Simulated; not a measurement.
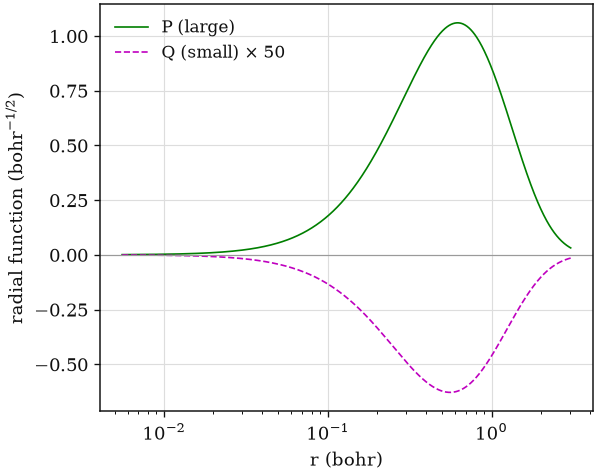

System: F³⁺ (Z = 9, 6 electrons), configuration [He] 2s2 2p2 (open shells shared over both j by 2j + 1). Level of theory: Dirac Kohn-Sham, LDA (Slater exchange, Perdew-Wang correlation), spin-unpolarised, spherical densities, point nucleus. Computed with the in-house radial solver.

The plot shows the large and small radial components of the 2p3/2 spinor.

Describe it and give its main numbers.

Answer. The spinor has κ = −2: the large component has l = 1 and 0 radial nodes, the small one has l = 2. The small component carries 0.013 % of the norm; ⟨r⟩ = 0.828 bohr and the eigenvalue is −72.8 eV.

Cost: the run behind this took 0.06 s of wall time on one thread of Intel Xeon Platinum 8259CL. The host was shared, so the time is rough.
